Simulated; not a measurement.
Geometry relaxation of Al$_{16}$Pt (part 1 of 2)

System: Al$_{16}$Pt (slab, 17 atoms in the cell).
Method: DFT PBE+D3(BJ), scalar-relativistic, plane waves, PAW, no spin polarisation.

The structure derives from an entry of the Crystallography Open Database. The input holds or restrains some coordinates. Forces given for the steps count only the free coordinates. It belongs to a series of runs on one base structure; here: Pt at the far end of a hop. Figures and captions count atoms from 1; the log counts them from 0 in places.

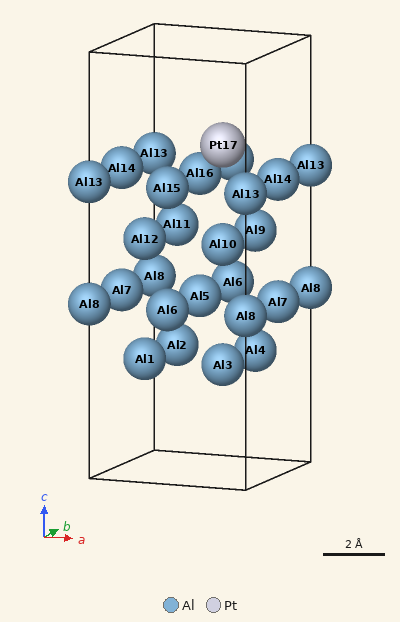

**Figure 1.** The structure as given in the input (spheres-only view of the cell of the calculation, with the vacuum cut short, seen slightly off an axis; atoms are numbered from 1 in the order of the input). An atom can appear more than once, as a periodic image.

**Input file**
```yaml
crystal:
  lattice:
    - [5.6324246406, 0.0, 0.0]
    - [0.0, 5.6324246406, 0.0]
    - [0.0, 0.0, 24.9740884869]
  atoms:
    - { symbol: Al, position: [0.25, 0.25, 0.3403527622] }
    - { symbol: Al, position: [0.25, 0.75, 0.3403527622] }
    - { symbol: Al, position: [0.75, 0.25, 0.3403527622] }
    - { symbol: Al, position: [0.75, 0.75, 0.3403527622] }
    - { symbol: Al, position: [0.5, 0.5, 0.4200899198] }
    - { symbol: Al, position: [0.5, 0.0, 0.4200899198] }
    - { symbol: Al, position: [0.0, 0.5, 0.4200899198] }
    - { symbol: Al, position: [0.0, 0.0, 0.4200899198] }
    - { symbol: Al, position: [0.75, 0.75, 0.5031613066] }
    - { symbol: Al, position: [0.75, 0.25, 0.5031613066] }
    - { symbol: Al, position: [0.25, 0.75, 0.5031613066] }
    - { symbol: Al, position: [0.25, 0.25, 0.5031613066] }
    - { symbol: Al, position: [0.0, 0.0, 0.5857962821] }
    - { symbol: Al, position: [0.0, 0.5, 0.5857962821] }
    - { symbol: Al, position: [0.5, 0.0, 0.5857962821] }
    - { symbol: Al, position: [0.5, 0.5, 0.5857962821] }
    - { symbol: Pt, position: [0.7501777692, 0.2499918088, 0.6380265426] }
basis:
  ecutwfc: 420
kpoints:
  mp_grid: { grid: [5, 5, 1] }
hamiltonian:
  xc: pbe
  dispersion: d3bj
scf:
  occupations: { method: gaussian, width: 0.1 }
output:
  forces: true
  eigenvalues: true
  write_density: true
  write_potential: true
  elf: true
  volumetric_format: npy
relax:
  adjacent_minimum: "off"
  f_tol: 0.02
  max_steps: 70
  constraints: [{ sites: [0, 1, 2, 3, 4, 5, 6, 7] }]
efield:
  axis: 3
  dipole_correction: true
  ramp_width: 0.04
```

Hardware: 4 threads of Intel Xeon (Granite Rapids), 32 GiB of memory available, shared host.

Run as:
```bash
dft run input.yaml --threads 4 --pin off --max-ram 10240MiB --backend cpu --events-out ev --progress --plain --runs-dir out
```

**Output**
```
Warning: the atoms were moved onto the symmetric positions of the space group found under crystal.symmetry.tolerance 1.0e-5 (fractional; no operation is sought that the atoms, as they stand in a round, miss by more than twice it, and no atom is moved by as much as it), and the run uses the moved positions. Before a round's move an operation carried an atom to 8.68e-5 Å from where it should land, the largest such distance. Atom 16 (counting from 0) moved farthest, by 4.61e-5 Å; the longest move in fractions of the cell, of whichever atom, is 0.81 of the tolerance, in 1 round. To run the atoms as typed, lower crystal.symmetry.tolerance until the operations that they miss are no longer found, or set crystal.symmetry.detect: false (a key that needs symmetry detection or time reversal refuses this as the deck is read). The positions used, in the order of the run's atom list: position: [0.25, 0.25, 0.3403527622]; position: [0.25, 0.75, 0.3403527622]; position: [0.75, 0.25, 0.3403527622]; position: [0.75, 0.75, 0.3403527622]; position: [0.5, 0.5, 0.4200899198]; position: [0.5, -9.79604191411439e-18, 0.4200899198]; position: [0.0, 0.5, 0.4200899198]; position: [0.0, -9.79604191411439e-18, 0.4200899198]; position: [0.75, 0.75, 0.5031613066]; position: [0.75, 0.25, 0.5031613066]; position: [0.25, 0.75, 0.5031613066]; position: [0.25, 0.25, 0.5031613066]; position: [0.0, -9.79604191411439e-18, 0.5857962821]; position: [0.0, 0.5, 0.5857962821]; position: [0.5, -9.79604191411439e-18, 0.5857962821]; position: [0.5, 0.5, 0.5857962821]; position: [0.7501777692, 0.25, 0.6380265426];
Engine: dft, x86_64-unknown-linux-gnu
Pseudopotentials: kind: paw
Pseudopotential: Al, paw, valence charge 3, recommended cutoff 420 eV (normal), Al.paw
Pseudopotential: Pt, paw, valence charge 18, recommended cutoff 420 eV (normal), Pt.paw
Functional definition: PBE
  parameter kappa = 0.804
  parameter beta = 0.06672455060314922
  exchange = pbe_x(kappa = kappa, mu = beta*pi^2/3)
  correlation = pbe_c(beta = beta)
Crystal: 17 atoms, lattice volume = 792.283 Å³
Basis set: ecut = 420 eV, 15487 PW (Γ), exchange–correlation on 80×80×360 points (8 copies of the dense FFT grid, shifted against one another)
Bands: 50, of which v1, the nominal top of the filled ones, is band 33 counted from 1 (32 counted from 0)
Symmetry: 2 space group operations
Space group: Pm (ITA 6), of the structure as read, at distance tolerance 9.3e-5 Å
k-points: 9 of 25 (time reversal used)
Non-local potential: Al, projectors of the file, l = 0: 2, l = 1: 2, l = 2: 1
Non-local potential: Pt, projectors of the file, l = 0: 3, l = 1: 2, l = 2: 2, l = 3: 1
PAW form: soft (Blöchl's): semilocal exchange-correlation on the pseudo side does not see the compensation charge
PAW one-centre angular grid: Al, 110 points (default); XC on 64 Gauss nodes
PAW one-centre angular grid: Pt, 590 points (default); XC on 64 Gauss nodes
Initial density: superposition of atomic densities (neutral atoms: chi_scale 0, normalization atom), corrected by the library's trained network
Initial wavefunctions: pseudopotential atomic-orbital guess
Functional: x = pbe(κ = 0.804, μ = 0.2195149727645171), c = pbe(β = 0.06672455060314922)
SCF iter   1: F=—  HF=-21124.708223 eV  |F-HF|=—  |Δ(HF+E_count)|=         —  Δρ=2.86e-3  dr2=2.21e0  ethr=1.77e-3  p=-0.142 e·Å  D=-3.24e-2 V/Å  ΔV_dip=0.81 eV  dr2_dipole=1.17e0  V_vac-E_F(+/−)=4.78/3.98 eV  ⟨swp⟩=10.8  Hψ=2660  notcnv=0  defer=1
efield: sawtooth ramp at fractional position 0.9692 (placed from the atoms, in the widest stretch of the axis that holds none; the zero of the levels goes with the place), width 0.0400; the density the first Hamiltonian is built on has a dipole p = -0.142 e·Å; the dipole correction subtracts the counter field D = -3.24e-2 V/Å, which shifts the + side's vacuum level by +0.81 eV against the − side's; the planar-averaged density in the ramp window peaks in size at 5.5e-6 e/Å³
preconditioner: auto → LDOS  [metal: Δε(μ)=0.064 eV  Ē_g=6.194 eV  σ=0.100 eV  W_gap=0.34  n_scr=86 (ndim 8)  ℏωp=10.0 eV  f_vac=0.545  D(μ)=13.89/eV (n_scr^D=86)  β→1.0]
SCF iter   2: F=—  HF=-21124.648061 eV  |F-HF|=—  |Δ(HF+E_count)|=   6.02e-2  Δρ=1.56e-3  dr2=4.60e-1  ethr=1.77e-3  p=-0.034 e·Å  D=-7.78e-3 V/Å  ΔV_dip=0.19 eV  dr2_dipole=2.09e-1  V_vac-E_F(+/−)=4.46/4.26 eV  ⟨swp⟩=1.4  Hψ=526  notcnv=0  defer=13
SCF iter   3: F=—  HF=-21124.632630 eV  |F-HF|=—  |Δ(HF+E_count)|=   1.54e-2  Δρ=5.82e-4  dr2=3.55e-2  ethr=6.97e-4  p=-0.015 e·Å  D=-3.34e-3 V/Å  ΔV_dip=0.08 eV  dr2_dipole=1.47e-2  V_vac-E_F(+/−)=4.39/4.31 eV  ⟨swp⟩=1.4  Hψ=382  notcnv=0  defer=19
SCF iter   4: F=—  HF=-21124.632384 eV  |F-HF|=—  |Δ(HF+E_count)|=   2.46e-4  Δρ=1.65e-4  dr2=1.33e-3  ethr=5.39e-5  p=-0.010 e·Å  D=-2.18e-3 V/Å  ΔV_dip=0.05 eV  dr2_dipole=1.70e-6  V_vac-E_F(+/−)=4.37/4.32 eV  ⟨swp⟩=1.7  Hψ=395  notcnv=0  defer=19
SCF iter   5: F=—  HF=-21124.632933 eV  |F-HF|=—  |Δ(HF+E_count)|=   5.49e-4  Δρ=7.21e-5  dr2=2.38e-4  ethr=2.01e-6  p=-0.015 e·Å  D=-3.49e-3 V/Å  ΔV_dip=0.09 eV  dr2_dipole=3.63e-5  V_vac-E_F(+/−)=4.40/4.31 eV  ⟨swp⟩=2.0  Hψ=659  notcnv=0  defer=35
SCF iter   6: F=—  HF=-21124.632938 eV  |F-HF|=—  |Δ(HF+E_count)|=   5.05e-6  Δρ=3.86e-5  dr2=3.80e-5  ethr=3.61e-7  p=-0.015 e·Å  D=-3.53e-3 V/Å  ΔV_dip=0.09 eV  dr2_dipole=1.23e-6  V_vac-E_F(+/−)=4.40/4.31 eV  ⟨swp⟩=2.0  Hψ=555  notcnv=0  defer=35
iter 7 did not close the SCF: its close was put off until two iterations running show no level that it waits for move by more than its bar (scf_convergence_deferred on its scf_iter line)
SCF iter   7: F=-21124.632936 eV  HF=-21124.632937 eV  |F-HF|=1.34e-6  |Δ(HF+E_count)|=   8.39e-7  Δρ=1.38e-5  dr2=2.98e-6  ethr=1.52e-8  p=-0.016 e·Å  D=-3.59e-3 V/Å  ΔV_dip=0.09 eV  dr2_dipole=4.52e-7  V_vac-E_F(+/−)=4.40/4.31 eV  ⟨swp⟩=28.2  Hψ=5593  notcnv=0
SCF iter   8: F=-21124.632938 eV  HF=-21124.632938 eV  |F-HF|=1.79e-7  |Δ(HF+E_count)|=   5.74e-7  Δρ=3.76e-6  dr2=1.90e-7  ethr=4.52e-9  p=-0.016 e·Å  D=-3.56e-3 V/Å  ΔV_dip=0.09 eV  dr2_dipole=1.52e-11  V_vac-E_F(+/−)=4.40/4.31 eV  ⟨swp⟩=12.8  Hψ=3687  notcnv=0
SCF 1 converged in 8 iterations: F = -21124.632938 eV  dr2 = 1.90e-7
  greatest PAW one-centre occupation: 1.000 electrons in one spin orbital (limit 2), on the Pt atom at site 16 (counted from 0), in its partial waves of l = 0
relax step   1: F+E_penalty+E_count = -21124.63293812 eV  Δ(F+E_penalty+E_count) = +0.000e0 eV  max|allowed force component| = 9.697e-1 eV/Å  Δτ_max = 0.0000 Å  (8 SCF iters, dr2 threshold 1.00e-5 eV, accepted)
Initial density: handed on by an earlier stage of this run
Initial wavefunctions: those handed on with the density
iter 1 solved again at ethr=3.30e-4 eV; its pass at ethr=3.10e-3 eV (dr2=2.18e-1 eV) is discarded
SCF iter   1: F=—  HF=-21124.830070 eV  |F-HF|=—  |Δ(HF+E_count)|=         —  Δρ=2.27e-3  dr2=2.51e-1  ethr=3.30e-4  p=-0.016 e·Å  D=-3.56e-3 V/Å  ΔV_dip=0.09 eV  dr2_dipole=5.24e-2  V_vac-E_F(+/−)=4.45/4.36 eV  ⟨swp⟩=1.0  Hψ=1622  notcnv=0  defer=66
efield: sawtooth ramp at fractional position 0.9692 (handed on by an earlier solve), width 0.0400; the density the first Hamiltonian is built on has a dipole p = -0.016 e·Å; the dipole correction subtracts the counter field D = -3.56e-3 V/Å, which shifts the + side's vacuum level by +0.09 eV against the − side's; the planar-averaged density in the ramp window peaks in size at 4.6e-7 e/Å³
eigensolver tolerance schedule calibrated: the retry pair's looser diagonalisation under-reported the residual by θ = 0.13 (0.14/decade); ethr = c·dr2/N_el runs at the constant in force after the calibration composes with the one it found (an armed cap, an earlier calibration), c = 5.3e-2
preconditioner: auto → LDOS  [metal: Δε(μ)=0.018 eV  Ē_g=6.152 eV  σ=0.100 eV  W_gap=0.10  n_scr=86 (ndim 8)  ℏωp=10.0 eV  f_vac=0.541  D(μ)=11.33/eV (n_scr^D=60)  β→1.0]
SCF iter   2: F=—  HF=-21124.807026 eV  |F-HF|=—  |Δ(HF+E_count)|=   2.30e-2  Δρ=1.99e-3  dr2=1.31e-1  ethr=2.01e-4  p=-0.033 e·Å  D=-7.48e-3 V/Å  ΔV_dip=0.19 eV  dr2_dipole=1.17e-2  V_vac-E_F(+/−)=4.53/4.34 eV  ⟨swp⟩=3.4  Hψ=960  notcnv=0  defer=66
SCF iter   3: F=—  HF=-21124.795403 eV  |F-HF|=—  |Δ(HF+E_count)|=   1.16e-2  Δρ=7.84e-4  dr2=3.60e-2  ethr=1.05e-4  p=-0.023 e·Å  D=-5.23e-3 V/Å  ΔV_dip=0.13 eV  dr2_dipole=1.21e-2  V_vac-E_F(+/−)=4.47/4.34 eV  ⟨swp⟩=2.1  Hψ=681  notcnv=0  defer=66
SCF iter   4: F=—  HF=-21124.793128 eV  |F-HF|=—  |Δ(HF+E_count)|=   2.28e-3  Δρ=2.84e-4  dr2=5.60e-3  ethr=2.88e-5  p=-0.027 e·Å  D=-6.19e-3 V/Å  ΔV_dip=0.15 eV  dr2_dipole=1.60e-3  V_vac-E_F(+/−)=4.49/4.33 eV  ⟨swp⟩=2.4  Hψ=688  notcnv=0  defer=66
SCF iter   5: F=—  HF=-21124.792685 eV  |F-HF|=—  |Δ(HF+E_count)|=   4.43e-4  Δρ=6.98e-5  dr2=5.03e-4  ethr=4.47e-6  p=-0.027 e·Å  D=-6.22e-3 V/Å  ΔV_dip=0.16 eV  dr2_dipole=1.91e-4  V_vac-E_F(+/−)=4.48/4.33 eV  ⟨swp⟩=2.4  Hψ=588  notcnv=0  defer=66
SCF iter   6: F=-21124.792640 eV  HF=-21124.792671 eV  |F-HF|=3.14e-5  |Δ(HF+E_count)|=   1.37e-5  Δρ=3.36e-5  dr2=3.47e-5  ethr=4.69e-8  p=-0.027 e·Å  D=-6.25e-3 V/Å  ΔV_dip=0.16 eV  dr2_dipole=1.02e-5  V_vac-E_F(+/−)=4.48/4.33 eV  ⟨swp⟩=25.4  Hψ=5202  notcnv=0
SCF 2 converged in 6 iterations: F = -21124.792640 eV  dr2 = 3.47e-5
relax step   2: F+E_penalty+E_count = -21124.79264012 eV  Δ(F+E_penalty+E_count) = -1.597e-1 eV  max|allowed force component| = 1.723e-1 eV/Å  Δτ_max = 0.0968 Å  (6 SCF iters, dr2 threshold 5.88e-5 eV, accepted)
SCF iter   1: F=—  HF=-21124.798554 eV  |F-HF|=—  |Δ(HF+E_count)|=         —  Δρ=7.22e-4  dr2=1.44e-2  ethr=3.87e-4  p=-0.027 e·Å  D=-6.25e-3 V/Å  ΔV_dip=0.16 eV  dr2_dipole=2.04e-3  V_vac-E_F(+/−)=4.48/4.33 eV  ⟨swp⟩=2.2  Hψ=907  notcnv=0  defer=76
efield: sawtooth ramp at fractional position 0.9692 (handed on by an earlier solve), width 0.0400; the density the first Hamiltonian is built on has a dipole p = -0.027 e·Å; the dipole correction subtracts the counter field D = -6.25e-3 V/Å, which shifts the + side's vacuum level by +0.16 eV against the − side's; the planar-averaged density in the ramp window peaks in size at 7.7e-7 e/Å³
preconditioner: auto → LDOS  [metal: Δε(μ)=0.081 eV  Ē_g=6.164 eV  σ=0.100 eV  W_gap=0.38  n_scr=86 (ndim 8)  ℏωp=10.0 eV  f_vac=0.543  D(μ)=12.26/eV (n_scr^D=68)  β→1.0]
SCF iter   2: F=—  HF=-21124.796676 eV  |F-HF|=—  |Δ(HF+E_count)|=   1.88e-3  Δρ=2.60e-4  dr2=3.51e-3  ethr=2.18e-5  p=-0.028 e·Å  D=-6.44e-3 V/Å  ΔV_dip=0.16 eV  dr2_dipole=9.15e-4  V_vac-E_F(+/−)=4.49/4.33 eV  ⟨swp⟩=2.9  Hψ=859  notcnv=0  defer=66
SCF iter   3: F=—  HF=-21124.796629 eV  |F-HF|=—  |Δ(HF+E_count)|=   4.68e-5  Δρ=1.62e-4  dr2=6.08e-4  ethr=5.32e-6  p=-0.027 e·Å  D=-6.16e-3 V/Å  ΔV_dip=0.15 eV  dr2_dipole=6.19e-5  V_vac-E_F(+/−)=4.48/4.33 eV  ⟨swp⟩=2.3  Hψ=585  notcnv=0  defer=66
SCF iter   4: F=—  HF=-21124.796953 eV  |F-HF|=—  |Δ(HF+E_count)|=   3.23e-4  Δρ=3.86e-5  dr2=6.25e-5  ethr=9.22e-7  p=-0.028 e·Å  D=-6.31e-3 V/Å  ΔV_dip=0.16 eV  dr2_dipole=1.84e-5  V_vac-E_F(+/−)=4.49/4.33 eV  ⟨swp⟩=2.2  Hψ=609  notcnv=0  defer=66
SCF iter   5: F=—  HF=-21124.796954 eV  |F-HF|=—  |Δ(HF+E_count)|=   1.74e-6  Δρ=1.25e-5  dr2=6.50e-6  ethr=9.47e-8  p=-0.027 e·Å  D=-6.26e-3 V/Å  ΔV_dip=0.16 eV  dr2_dipole=6.14e-7  V_vac-E_F(+/−)=4.49/4.33 eV  ⟨swp⟩=2.0  Hψ=556  notcnv=0  defer=66
SCF iter   6: F=-21124.796954 eV  HF=-21124.796955 eV  |F-HF|=5.29e-7  |Δ(HF+E_count)|=   1.55e-7  Δρ=5.92e-6  dr2=1.08e-6  ethr=2.81e-9  p=-0.027 e·Å  D=-6.28e-3 V/Å  ΔV_dip=0.16 eV  dr2_dipole=2.31e-7  V_vac-E_F(+/−)=4.49/4.33 eV  ⟨swp⟩=24.4  Hψ=4603  notcnv=0
SCF 3 converged in 6 iterations: F = -21124.796954 eV  dr2 = 1.08e-6
relax step   3: F+E_penalty+E_count = -21124.79695404 eV  Δ(F+E_penalty+E_count) = -4.314e-3 eV  max|allowed force component| = 1.899e-2 eV/Å  Δτ_max = 0.0443 Å  (6 SCF iters, dr2 threshold 1.86e-6 eV, accepted)
iter 1 solved again at ethr=1.82e-9 eV; its pass at ethr=3.10e-3 eV (dr2=1.20e-6 eV) is discarded
SCF iter   1: F=—  HF=-21124.796506 eV  |F-HF|=—  |Δ(HF+E_count)|=         —  Δρ=6.21e-6  dr2=1.21e-6  ethr=1.82e-9  p=-0.027 e·Å  D=-6.28e-3 V/Å  ΔV_dip=0.16 eV  dr2_dipole=2.40e-7  V_vac-E_F(+/−)=4.49/4.33 eV  ⟨swp⟩=1.0  Hψ=1116  notcnv=0
efield: sawtooth ramp at fractional position 0.9692 (handed on by an earlier solve), width 0.0400; the density the first Hamiltonian is built on has a dipole p = -0.027 e·Å; the dipole correction subtracts the counter field D = -6.28e-3 V/Å, which shifts the + side's vacuum level by +0.16 eV against the − side's; the planar-averaged density in the ramp window peaks in size at 6.1e-7 e/Å³
preconditioner: auto → LDOS  [metal: Δε(μ)=0.081 eV  Ē_g=6.167 eV  σ=0.100 eV  W_gap=0.38  n_scr=86 (ndim 8)  ℏωp=10.0 eV  f_vac=0.543  D(μ)=12.18/eV (n_scr^D=68)  β→1.0]
SCF iter   2: F=—  HF=-21124.796955 eV  |F-HF|=—  |Δ(HF+E_count)|=   4.49e-4  Δρ=4.58e-6  dr2=6.23e-7  ethr=1.82e-9  p=-0.027 e·Å  D=-6.27e-3 V/Å  ΔV_dip=0.16 eV  dr2_dipole=4.11e-8  V_vac-E_F(+/−)=4.49/4.33 eV  ⟨swp⟩=2.0  Hψ=660  notcnv=0
SCF iter   3: F=—  HF=-21124.796955 eV  |F-HF|=—  |Δ(HF+E_count)|=   1.02e-7  Δρ=2.15e-6  dr2=1.79e-7  ethr=9.45e-10  p=-0.027 e·Å  D=-6.28e-3 V/Å  ΔV_dip=0.16 eV  dr2_dipole=5.77e-8  V_vac-E_F(+/−)=4.49/4.33 eV  ⟨swp⟩=2.0  Hψ=662  notcnv=0
SCF iter   4: F=-21124.796955 eV  HF=-21124.796955 eV  |F-HF|=3.59e-8  |Δ(HF+E_count)|=   3.53e-8  Δρ=8.66e-7  dr2=4.28e-8  ethr=1.52e-10  p=-0.027 e·Å  D=-6.28e-3 V/Å  ΔV_dip=0.16 eV  dr2_dipole=1.41e-8  V_vac-E_F(+/−)=4.49/4.33 eV  ⟨swp⟩=12.8  Hψ=3171  notcnv=0
SCF 4 converged in 4 iterations: F = -21124.796955 eV  dr2 = 4.28e-8
relax step   4: F+E_penalty+E_count = -21124.79695504 eV  Δ(F+E_penalty+E_count) = -1.005e-6 eV  max|allowed force component| = 1.903e-2 eV/Å  Δτ_max = 0.0000 Å  (4 SCF iters, accepted)
```

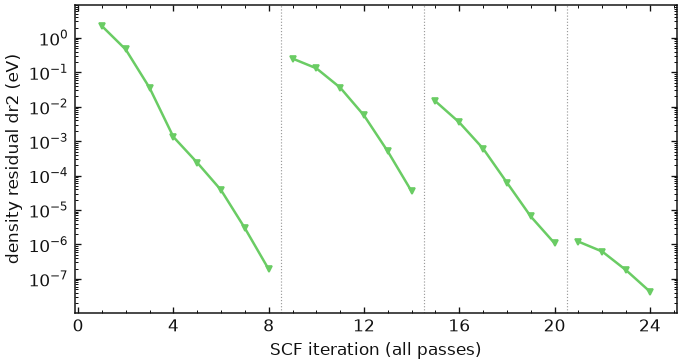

**Figure 2.** Convergence of the self-consistent field: density residual dr2 against the SCF iteration. The dotted lines part the SCF passes of the relaxation: geometry steps, rejected trials and re-solves on a re-selected basis. The passes take 8, 6, 6 and 4 iterations.

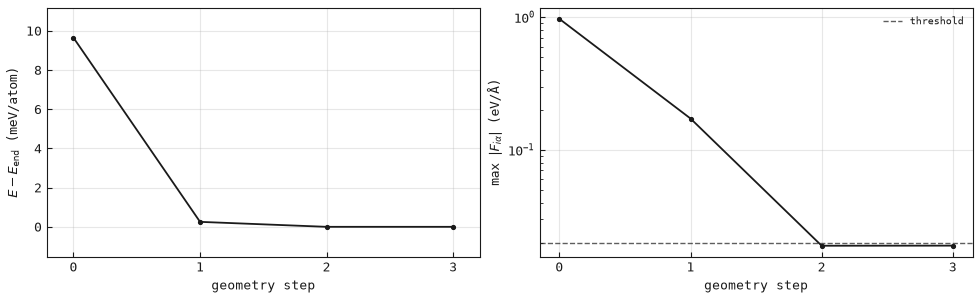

**Figure 3.** Progress of the restrained relaxation, step by step (the first geometry is step 0 here and step 1 in the log).

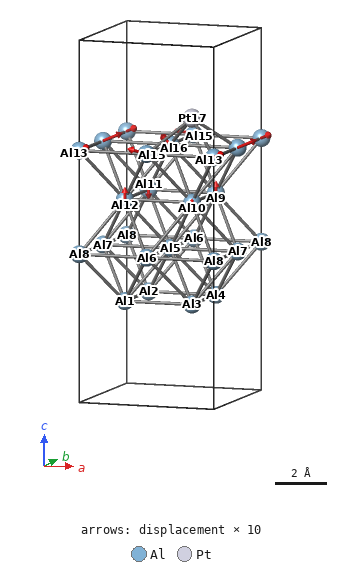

**Figure 4.** The starting structure with the displacements as red arrows, magnified 10 times (ball-and-stick view of the cell of the calculation, with the vacuum cut short, seen slightly off an axis). After 3 geometry steps the energy has fallen by 9.6 meV per atom. The largest force component goes from 0.97 to 0.019 eV/Å. The largest moves, 0.091 Å, are those of Al13, Al14, Al15 and Al16. By element the largest moves are Al 0.091 Å, Pt 0.004 Å. The cell stays as it was. Distances before and after: Al13–Al14 2.816 → 2.939 Å, Al10–Al13 2.868 → 2.936 Å, Al13–Pt17 2.380 → 2.437 Å, Al5–Al12 2.876 → 2.912 Å. Among the angles that change: Al13–Pt17–Al16 113.5° → 117.0°. (Atoms are counted from 1 in the order of the input.)

The PBE+D3(BJ) relaxation behind this (17 atoms in its input) needed 26 s on 4 threads of Intel Xeon 6975P-C (Granite Rapids). The machine was shared with other jobs. The program was a development build.
